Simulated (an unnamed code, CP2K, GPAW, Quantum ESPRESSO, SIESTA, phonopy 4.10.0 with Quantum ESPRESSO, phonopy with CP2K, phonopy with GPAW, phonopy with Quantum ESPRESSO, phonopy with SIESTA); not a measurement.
**BaTiO3 (Pm-3m): zone-centre modes from displaced atoms**

Wanted: relaxed cell and Γ modes of BaTiO3 (Pm-3m), from more than one program.

Main program and level: Quantum ESPRESSO 7.5; DFT LDA, scalar-relativistic, plane waves, JTH PAW pseudopotentials (first level).

### Step 1. Starting point

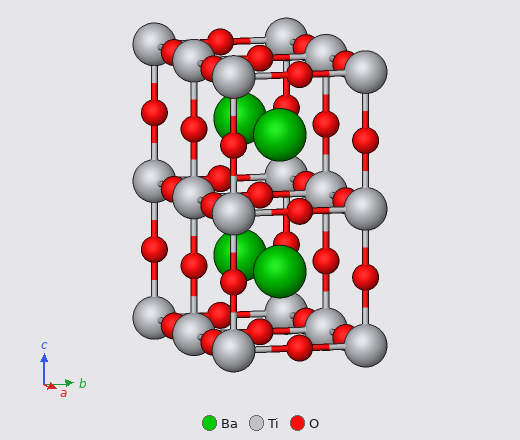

Start, viewed slightly off an axis; barium green, titanium light grey, oxygen red. 2×1×2 cells are drawn. Some periodic images of atoms are drawn too.

As a file:

```cif
data_structure
_symmetry_space_group_name_H-M 'P 1'
_symmetry_Int_Tables_number 1
_cell_length_a 4.0060
_cell_length_b 4.0060
_cell_length_c 4.0060
_cell_angle_alpha 90.000
_cell_angle_beta 90.000
_cell_angle_gamma 90.000
_cell_volume 64.29
loop_
_atom_site_label
_atom_site_type_symbol
_atom_site_fract_x
_atom_site_fract_y
_atom_site_fract_z
_atom_site_occupancy
Ba1 Ba 0.50000 0.50000 0.50000 1
Ti2 Ti 0.00000 0.00000 0.00000 1
O3 O 0.50000 0.00000 0.00000 1
O4 O 0.00000 0.50000 0.00000 1
O5 O 0.00000 0.00000 0.50000 1
```

### Step 2. A first look

A cheap run with smearing and empty bands tells whether the crystal has a gap, which sets the smearing width and the k meshes later on.

This step: DFT LDA, scalar-relativistic, plane waves, PAW; PAW set soft_1 (unnamed code).

Contents of input.yaml:

```yaml
crystal:
  lattice:
    - [4.006, 0.0, 0.0]
    - [0.0, 4.006, 0.0]
    - [0.0, 0.0, 4.006]
  atoms:
    - { symbol: Ba, position: [0.5, 0.5, 0.5] }
    - { symbol: Ti, position: [0.0, 0.0, 0.0] }
    - { symbol: O, position: [0.5, 0.0, 0.0] }
    - { symbol: O, position: [0.0, 0.5, 0.0] }
    - { symbol: O, position: [0.0, 0.0, 0.5] }
kpoints:
  mp_grid: { grid: [4, 4, 4] }
hamiltonian:
  xc: lda
  pseudopotentials: { kind: paw, paw: { folder: soft_1 }, xc_functional: pbe }
scf:
  occupations: { method: gaussian, width: 0.1 }
output:
  forces: true
  stress: true
  eigenvalues: true
```

On the command line:

```bash
> dft run input.yaml --threads 4 --pin off --max-ram 9216MiB --backend cpu --events-out ev --progress --plain --runs-dir out
```

Numbers of over 12 decimals in the logs are rounded to 6 here.

Output:

```text
Engine: dft, aarch64-unknown-linux-gnu
Pseudopotentials: kind: paw
Pseudopotential: Ba, paw, valence charge 10, recommended cutoff 420 eV (normal), soft_1/Ba.paw
Pseudopotential: Ti, paw, valence charge 12, recommended cutoff 420 eV (normal), soft_1/Ti.paw
Pseudopotential: O, paw, valence charge 6, recommended cutoff 420 eV (normal), soft_1/O.paw
Functional definition: SPW92
  exchange = slater_x
  correlation = pw_c
Crystal: 5 atoms, lattice volume = 64.288 Å³
Basis set: ecut = 420 eV, 1237 PW (Γ)
Bands: 25, of which v1, the nominal top of the filled ones, is band 20 counted from 1 (19 counted from 0)
Symmetry: 48 space group operations
Space group: Pm-3m (ITA 221), of the structure as read, at distance tolerance 4.0e-5 Å
k-points: 10 of 64
Non-local potential: Ba, projectors of the file, l = 0: 3, l = 1: 2, l = 2: 2, l = 3: 2
Non-local potential: Ti, projectors of the file, l = 0: 3, l = 1: 2, l = 2: 3, l = 3: 1
[...]
--- Forces (eV/Å), atoms counted from 1 ---
  atom   1  Ba     0.00000000     0.00000000     0.00000000
  atom   2  Ti    -0.00000000     0.00000000    -0.00000000
  atom   3  O      0.00000000    -0.00000000    -0.00000000
  atom   4  O      0.00000000    -0.00000000     0.00000000
  atom   5  O      0.00000000    -0.00000000    -0.00000000
  max |Σ_I F_I| component: 2.09e-29 eV/Å
--- Stress (GPa, compression-positive) ---
       -9.246611      -0.000000       0.000000
        0.000000      -9.246611      -0.000000
        0.000000       0.000000      -9.246611
  P = ⅓ Tr σ = -9.2466 GPa (-92.466 kbar)
--- Band table (eV; the first three rows and the last of 10) ---
  k-point 0: bands = [... 16 lower, 8.7359, 9.7567, 9.7567, 9.7567, 11.5617, 11.5617, 11.5617, 13.8264, ... 1 higher]
  k-point 1: bands = [... 16 lower, 8.3109, 8.6489, 9.4219, 9.4219, 11.6256, 12.5394, 12.5394, 13.8297, ... 1 higher]
  k-point 2: bands = [... 16 lower, 8.0178, 8.0178, 9.1816, 9.1816, 11.6921, 13.3289, 13.3289, 13.8322, ... 1 higher]
  k-point 9: bands = [... 16 lower, 7.5032, 9.8562, 9.8562, 9.8562, 14.0132, 14.0132, 14.0132, 16.6269, ... 1 higher]
[key lines of the parts left out:]
SCF converged after 7 iterations
Free energy (F): -9904.513108 eV
Fermi energy:    10.709053 eV
```

The job ended after 0.92 s (4 threads of Arm Neoverse V2, shared host; peak memory 0.33 GiB).

Numbers from this step:

```yaml
pressure: -9.247 GPa
gap_on_the_k_mesh: 1.705 eV
volume_per_atom: 12.86 Å³
```

A gap of 1.7 eV opens on this mesh, so the crystal is taken as an insulator; the start stands at -9.2 GPa.

### Step 3. The level's own cell, Quantum ESPRESSO LDA

A level has its own equilibrium cell, which is sought here; levels that aren't relaxed below take the first one's cell. Plane waves with JTH PAW potentials: the basis doesn't move with the atoms and converges with the cutoff.

This step: DFT LDA, scalar-relativistic, plane waves, JTH PAW pseudopotentials (Quantum ESPRESSO 7.5).

Contents of relax.py:

```python
import os
import numpy as np
from ase.io import read, write
from ase.calculators.espresso import Espresso, EspressoProfile
from ase.constraints import FixSymmetry
from ase.optimize import BFGS
from ase.filters import FrechetCellFilter

def calculator(label):
    return Espresso(profile=EspressoProfile(command='mpirun -n 4 pw.x -nk 4', pseudo_dir=os.path.abspath('pseudo')), directory=label,
                    pseudopotentials={'Ba': 'Ba.upf', 'Ti': 'Ti.upf', 'O': 'O.upf'}, kpts=(6, 6, 6),
                    input_data=dict(ecutwfc=68.0, ecutrho=340.0, occupations='smearing', smearing='gaussian', degauss=0.002, conv_thr=1e-10,
                                    mixing_beta=0.7, electron_maxstep=200, tprnfor=True, tstress=True))

atoms = read('POSCAR')
atoms.set_constraint(FixSymmetry(atoms, symprec=1e-3))
atoms.calc = calculator('relax')
opt = BFGS(FrechetCellFilter(atoms), trajectory='relax.traj')
if not opt.run(fmax=0.002, steps=80):
    raise RuntimeError('relaxation not converged')
print('cell', atoms.cell.cellpar().round(4), 'volume per atom', round(atoms.get_volume() / len(atoms), 4))
```

Contents of POSCAR:

```
Ba Ti O 
 1.0000000000000000
     4.0060000000000002    0.0000000000000000    0.0000000000000000
     0.0000000000000000    4.0060000000000002    0.0000000000000000
     0.0000000000000000    0.0000000000000000    4.0060000000000002
 Ba  Ti  O  
   1   1   3
Direct
  0.5000000000000000  0.5000000000000000  0.5000000000000000
  0.0000000000000000  0.0000000000000000  0.0000000000000000
  0.5000000000000000  0.0000000000000000  0.0000000000000000
  0.0000000000000000  0.5000000000000000  0.0000000000000000
  0.0000000000000000  0.0000000000000000  0.5000000000000000
```

On the command line:

```bash
> python relax.py
```

Output:

```text
[clock times left out]
Step          Energy          fmax
BFGS:    0    -9885.075467        0.653381
BFGS:    1    -9885.092336        0.578462
BFGS:    2    -9885.148720        0.037562
BFGS:    3    -9885.149126        0.002052
BFGS:    4    -9885.149127        0.000158
cell [ 3.9446  3.9446  3.9446 90.     90.     90.    ] volume per atom 12.2754
```

Hardware: 4 MPI ranks.

Step by step:

```csv
step,energy less that of the first step (eV),volume (Å³)
1,0.0000,64.29
2,-0.0169,63.93
3,-0.0733,61.22
4,-0.0737,61.39
5,-0.0737,61.38
```

| conventional cell, symmetrised | before | after | change |
| --- | --- | --- | --- |
| a (Å) | 4.006 | 3.945 | -1.5 % |
| b (Å) | 4.006 | 3.945 | -1.5 % |
| c (Å) | 4.006 | 3.945 | -1.5 % |
| volume (Å³/atom) | 12.86 | 12.28 | -4.5 % |

The relaxed structure:

```
Ba Ti O
1.0
     3.94459    0.00000    0.00000
     0.00000    3.94459    0.00000
     0.00000    0.00000    3.94459
Ba Ti O
1 1 3
Direct
  0.50000 0.50000 0.50000
  0.00000 0.00000 0.00000
  0.50000 0.00000 0.00000
  0.00000 0.50000 0.00000
  0.00000 0.00000 0.50000
```

Worked out from the results:

- volume per atom: 12.28 Å³

The cutoff is raised for this step, since the stress converges more slowly than the forces and a low one would shrink the cell.

### Step 4. Forces on displaced atoms, Quantum ESPRESSO LDA (own cell)

At the zone centre all cells move alike, so single atoms of the unit cell are moved, by 0.03 Å along the few directions that symmetry leaves unlike.

Contents of forces.py:

```python
import os
import numpy as np
from ase.io import read, write
from ase.calculators.espresso import Espresso, EspressoProfile
from glob import glob

def calculator(label):
    return Espresso(profile=EspressoProfile(command='mpirun -n 4 pw.x -nk 4', pseudo_dir=os.path.abspath('pseudo')), directory=label,
                    pseudopotentials={'Ba': 'Ba.upf', 'Ti': 'Ti.upf', 'O': 'O.upf'}, kpts=(6, 6, 6),
                    input_data=dict(ecutwfc=50.0, ecutrho=250.0, occupations='smearing', smearing='gaussian', degauss=0.002, conv_thr=1e-10,
                                    mixing_beta=0.7, electron_maxstep=200, tprnfor=True, tstress=False))

forces = []
for name in sorted(glob('POSCAR-*')):
    atoms = read(name, format='vasp')
    atoms.calc = calculator(name.replace('POSCAR', 'disp'))
    forces.append(atoms.get_forces())
    print(name, 'energy', round(atoms.get_potential_energy(), 6), 'eV  largest force', round(float(abs(forces[-1]).max()), 5), 'eV/A', flush=True)
np.save('forces.npy', np.array(forces))
```

Contents of POSCAR:

```
Ba Ti O 
 1.0000000000000000
     3.9445937000000000    0.0000000000000000    0.0000000000000000
     0.0000000000000000    3.9445937000000000    0.0000000000000000
     0.0000000000000000    0.0000000000000000    3.9445937000000000
 Ba  Ti  O  
   1   1   3
Direct
  0.5000000000000000  0.5000000000000000  0.5000000000000000
  0.0000000000000000  0.0000000000000000  0.0000000000000000
  0.5000000000000000  0.0000000000000000  0.0000000000000000
  0.0000000000000000  0.5000000000000000  0.0000000000000000
  0.0000000000000000  0.0000000000000000  0.5000000000000000
```

Contents of displace.py:

```python
import phonopy
from phonopy.interface.calculator import read_crystal_structure, write_supercells_with_displacements

cell, info = read_crystal_structure('POSCAR', interface_mode='vasp')
ph = phonopy.Phonopy(cell, supercell_matrix=[1, 1, 1], primitive_matrix='P')
ph.generate_displacements(distance=0.03)
write_supercells_with_displacements('vasp', ph.supercell, ph.supercells_with_displacements)
ph.save('phonopy_disp.yaml')
print(len(ph.supercells_with_displacements), 'displaced supercells of', len(ph.supercell), 'atoms')
```

On the command line:

```bash
> python displace.py
> python forces.py
```

Output:

```text
POSCAR-001 energy -9885.070326 eV  largest force 0.2145 eV/A
POSCAR-002 energy -9885.073272 eV  largest force 0.11858 eV/A
POSCAR-003 energy -9885.070795 eV  largest force 0.14199 eV/A
```

The largest force components lie between 0.12 and 0.21 eV/Å. The forces are taken at 50 Ry, well under the cutoff of the relaxation, so they carry a larger basis error.

### Step 5. From forces to phonons, Quantum ESPRESSO LDA (own cell)

Forces over shifts give the constants, symmetry fills in the rest, and the drift of the forces is removed so that the acoustic modes vanish at Γ.

Contents of phonons.py:

```python
import numpy as np
import phonopy

ph = phonopy.load('phonopy_disp.yaml', produce_fc=False, is_nac=False)
f = np.load('forces.npy')
ph.forces = f - f.mean(axis=1, keepdims=True)
ph.produce_force_constants()
ph.symmetrize_force_constants()
ph.run_qpoints([[0, 0, 0]])
print('THz', np.round(ph.qpoints.frequencies[0], 3))
ph.set_irreps([0, 0, 0], degeneracy_tolerance=0.05)
ph.show_irreps()
```

On the command line:

```bash
> python phonons.py
```

Output:

```text
THz [-4.771 -4.771 -4.771 -0.    -0.    -0.     5.564  5.564  5.564  8.663
  8.663  8.663 14.312 14.312 14.312]

-------------------------------
  Irreducible representations
-------------------------------
q-point: [0. 0. 0.]
Point group: m-3m
Point group at q-point: m-3m

Original rotation matrices:

     1         2         3         4         5         6
 --------  --------  --------  --------  --------  --------
  1  0  0  -1  0  0   0 -1  0   0  1  0  -1  0  0   1  0  0
  0  1  0   0 -1  0   1  0  0  -1  0  0   0 -1  0   0  1  0
  0  0  1   0  0 -1   0  0  1   0  0 -1   0  0  1   0  0 -1

     7         8         9        10        11        12
 --------  --------  --------  --------  --------  --------
  0  1  0   0 -1  0   1  0  0  -1  0  0   0 -1  0   0  1  0
 -1  0  0   1  0  0   0 -1  0   0  1  0  -1  0  0   1  0  0
  0  0  1   0  0 -1   0  0 -1   0  0  1   0  0 -1   0  0  1

    13        14        15        16        17        18
 --------  --------  --------  --------  --------  --------
 -1  0  0   1  0  0   0  1  0   0 -1  0   0  0  1   0  0 -1
  0  1  0   0 -1  0   1  0  0  -1  0  0   1  0  0  -1  0  0
  0  0 -1   0  0  1   0  0 -1   0  0  1   0  1  0   0 -1  0

    19        20        21        22        23        24
 --------  --------  --------  --------  --------  --------
  0  0  1   0  0 -1   0  0  1   0  0 -1   0  0  1   0  0 -1
  0 -1  0   0  1  0  -1  0  0   1  0  0   0  1  0   0 -1  0
  1  0  0  -1  0  0   0 -1  0   0  1  0  -1  0  0   1  0  0

    25        26        27        28        29        30
 --------  --------  --------  --------  --------  --------
  0  0 -1   0  0  1   0  0 -1   0  0  1   0  0 -1   0  0  1
  1  0  0  -1  0  0   0 -1  0   0  1  0  -1  0  0   1  0  0
  0 -1  0   0  1  0  -1  0  0   1  0  0   0  1  0   0 -1  0

    31        32        33        34        35        36
 --------  --------  --------  --------  --------  --------
  0  0 -1   0  0  1   0  1  0   0 -1  0   1  0  0  -1  0  0
[...]
37        38        39        40        41        42
 --------  --------  --------  --------  --------  --------
[...]
43        44        45        46        47        48
 --------  --------  --------  --------  --------  --------
[...]
Transformation matrix:

 1.000  0.000  0.000
 0.000  1.000  0.000
 0.000  0.000  1.000

Rotation matrices after transformation matrix:

     E         i        C4        S4       C4^2       sgh
 --------  --------  --------  --------  --------  --------
[...]
C4        S4       C4^2       sgh       C2        sgd
 --------  --------  --------  --------  --------  --------
[...]
C4^2       sgh       C2        sgd       C3        S6
 --------  --------  --------  --------  --------  --------
[...]
C2        sgd       C3        S6        C4        S4
 --------  --------  --------  --------  --------  --------
[...]
C3        S6        C2        sgd       C3        S6
 --------  --------  --------  --------  --------  --------
[...]
C4        S4        C3        S6        C4        S4
 --------  --------  --------  --------  --------  --------
[...]
0  1  0   0 -1  0   0  0  1   0  0 -1   0  0  1   0  0 -1
  1  0  0  -1  0  0   1  0  0  -1  0  0   0 -1  0   0  1  0

    C3        S6        C2        sgd       C3        S6
 --------  --------  --------  --------  --------  --------
  0 -1  0   0  1  0  -1  0  0   1  0  0   0 -1  0   0  1  0
  0  0  1   0  0 -1   0  0  1   0  0 -1   0  0 -1   0  0  1
 -1  0  0   1  0  0   0  1  0   0 -1  0   1  0  0  -1  0  0

    C2        sgd       C3        S6        C4        S4
 --------  --------  --------  --------  --------  --------
 -1  0  0   1  0  0   0  1  0   0 -1  0   1  0  0  -1  0  0
  0  0 -1   0  0  1   0  0 -1   0  0  1   0  0 -1   0  0  1
  0 -1  0   0  1  0  -1  0  0   1  0  0   0  1  0   0 -1  0

Character table:

  1 (  -4.771): T1u
    ( 3,   0.0) ( 3, 180.0) ( 1,   0.0) ( 1, 180.0) ( 1, 180.0) ( 1,   0.0)
    ( 1,   0.0) ( 1, 180.0) ( 1, 180.0) ( 1,   0.0) ( 1, 180.0) ( 1,   0.0)
    ( 1, 180.0) ( 1,   0.0) ( 1, 180.0) ( 1,   0.0) ( 0,   0.0) ( 0,   0.0)
    ( 1, 180.0) ( 1,   0.0) ( 0,   0.0) ( 0,   0.0) ( 1,   0.0) ( 1, 180.0)
    ( 0,   0.0) ( 0,   0.0) ( 1, 180.0) ( 1,   0.0) ( 0,   0.0) ( 0,   0.0)
    ( 1,   0.0) ( 1, 180.0) ( 0,   0.0) ( 0,   0.0) ( 1,   0.0) ( 1, 180.0)
    ( 0,   0.0) ( 0,   0.0) ( 1, 180.0) ( 1,   0.0) ( 0,   0.0) ( 0,   0.0)
    ( 1, 180.0) ( 1,   0.0) ( 0,   0.0) ( 0,   0.0) ( 1,   0.0) ( 1, 180.0)

  4 (  -0.000): T1u
    ( 3,   0.0) ( 3, 180.0) ( 1,   0.0) ( 1, 180.0) ( 1, 180.0) ( 1,   0.0)
    ( 1,   0.0) ( 1, 180.0) ( 1, 180.0) ( 1,   0.0) ( 1, 180.0) ( 1,   0.0)
    ( 1, 180.0) ( 1,   0.0) ( 1, 180.0) ( 1,   0.0) ( 0,   0.0) ( 0,   0.0)
    ( 1, 180.0) ( 1,   0.0) ( 0,   0.0) ( 0,   0.0) ( 1,   0.0) ( 1, 180.0)
    ( 0,   0.0) ( 0,   0.0) ( 1, 180.0) ( 1,   0.0) ( 0,   0.0) ( 0,   0.0)
    ( 1,   0.0) ( 1, 180.0) ( 0,   0.0) ( 0,   0.0) ( 1,   0.0) ( 1, 180.0)
    ( 0,   0.0) ( 0,   0.0) ( 1, 180.0) ( 1,   0.0) ( 0,   0.0) ( 0,   0.0)
    ( 1, 180.0) ( 1,   0.0) ( 0,   0.0) ( 0,   0.0) ( 1,   0.0) ( 1, 180.0)

  7 (   5.564): T1u
[...]
10 (   8.663): T2u
[...]
13 (  14.312): T1u
    ( 3,   0.0) ( 3, 180.0) ( 1,   0.0) ( 1, 180.0) ( 1, 180.0) ( 1,   0.0)
    ( 1,   0.0) ( 1, 180.0) ( 1, 180.0) ( 1,   0.0) ( 1, 180.0) ( 1,   0.0)
    ( 1, 180.0) ( 1,   0.0) ( 1, 180.0) ( 1,   0.0) ( 0,   0.0) ( 0,   0.0)
    ( 1, 180.0) ( 1,   0.0) ( 0,   0.0) ( 0,   0.0) ( 1,   0.0) ( 1, 180.0)
    ( 0,   0.0) ( 0,   0.0) ( 1, 180.0) ( 1,   0.0) ( 0,   0.0) ( 0,   0.0)
    ( 1,   0.0) ( 1, 180.0) ( 0,   0.0) ( 0,   0.0) ( 1,   0.0) ( 1, 180.0)
    ( 0,   0.0) ( 0,   0.0) ( 1, 180.0) ( 1,   0.0) ( 0,   0.0) ( 0,   0.0)
    ( 1, 180.0) ( 1,   0.0) ( 0,   0.0) ( 0,   0.0) ( 1,   0.0) ( 1, 180.0)
```

Worked out from the results:

```
highest optical zone-centre mode (no LO-TO term) : 477.4 cm⁻¹
lowest optical zone-centre mode                  : -159.1 cm⁻¹
```

No LO-TO term; unit eigenvectors of the mass-weighted matrix. Modes at Γ, with each element's share of the kinetic energy (negative means imaginary):

| mode | frequency (cm⁻¹) | symmetry | Ba % | Ti % | O % |
| --- | --- | --- | --- | --- | --- |
| 1 | -159.1 | T1u | 0 | 46 | 54 |
| 2 | -159.1 | T1u | 0 | 46 | 54 |
| 3 | -159.1 | T1u | 0 | 46 | 54 |
| 4 | 0.0 | T1u | 59 | 21 | 21 |
| 5 | 0.0 | T1u | 59 | 21 | 21 |
| 6 | 0.0 | T1u | 59 | 21 | 21 |
| 7 | 185.6 | T1u | 41 | 31 | 28 |
| 8 | 185.6 | T1u | 41 | 31 | 28 |
| 9 | 185.6 | T1u | 41 | 31 | 28 |
| 10 | 289.0 | T2u | 0 | 0 | 100 |
| 11 | 289.0 | T2u | 0 | 0 | 100 |
| 12 | 289.0 | T2u | 0 | 0 | 100 |
| 13 | 477.4 | T1u | 0 | 2 | 98 |
| 14 | 477.4 | T1u | 0 | 2 | 98 |
| 15 | 477.4 | T1u | 0 | 2 | 98 |

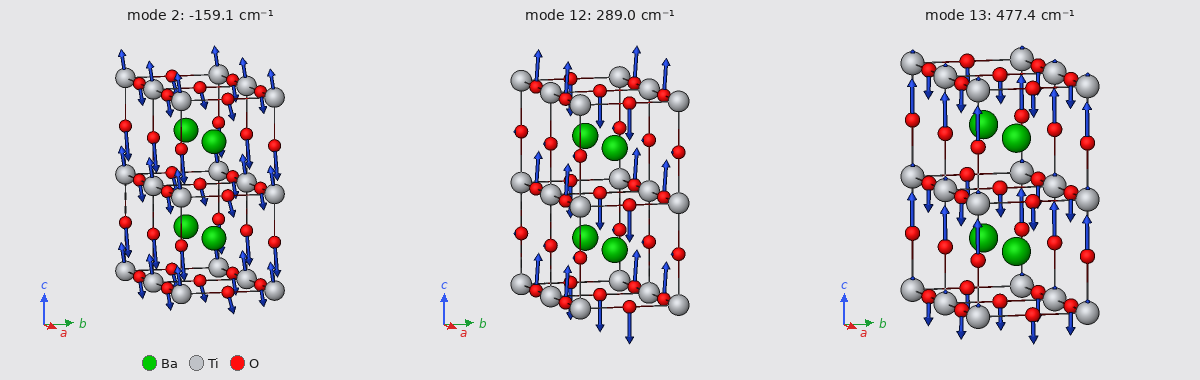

Displacement patterns of modes 2, 12 and 13 at Γ; arrows are exaggerated. 2×1×2 cells are drawn. Some periodic images of atoms are drawn too.

The lowest optical mode at Γ is imaginary, 159i cm⁻¹.

### Step 6. Displaced cells, GPAW LDA

Plane waves don't move with the atoms and converge with the cutoff; the PAW setups add fixed atomic parts.

This step: DFT LDA, scalar-relativistic, plane waves, GPAW PAW setups (GPAW 26.7.0).

Contents of forces.py:

```python
import os
import numpy as np
from ase.io import read, write
from gpaw import GPAW, PW, FermiDirac
from glob import glob
from ase.parallel import parprint, world

def calculator(label):
    return GPAW(mode=PW(650), xc='LDA', kpts={'size': (6, 6, 6), 'gamma': True}, occupations=FermiDirac(0.01),
                convergence={'forces': 1e-4, 'density': 1e-7}, maxiter=200, txt=label + '.txt')

forces = []
for name in sorted(glob('POSCAR-*')):
    atoms = read(name, format='vasp')
    atoms.calc = calculator(name.replace('POSCAR', 'disp'))
    forces.append(atoms.get_forces())
    parprint(name, 'energy', round(atoms.get_potential_energy(), 6), 'eV  largest force', round(float(abs(forces[-1]).max()), 5), 'eV/A', flush=True)
if world.rank == 0:
    np.save('forces.npy', np.array(forces))
```

POSCAR is that of step 4.

displace.py is that of step 4.

On the command line:

```bash
> python displace.py
> mpirun -n 4 gpaw python forces.py
```

Output:

```text
POSCAR-001 energy -43.714027 eV  largest force 0.21218 eV/A
POSCAR-002 energy -43.716883 eV  largest force 0.11409 eV/A
POSCAR-003 energy -43.714417 eV  largest force 0.14753 eV/A
```

Worked out from the results:

```yaml
net_force_left_over_by_displaced_cell: 0, 2.00e-5, 3.10e-4 eV/Å
```

The largest force components lie between 0.11 and 0.21 eV/Å.

(Part 1 of 3 ends here.)

[Host names and launcher messages were left out of these logs when they were recorded.]

[Logs are printed without paths, hosts, clocks, repeated set-up lines and the standing remarks that a program may print on its own settings, such as how far it seeks lower states.]

[Hosts, paths, dates, database ids (printed as entryN), source tags and the programs' standing remarks are cut or masked in the printed files.]
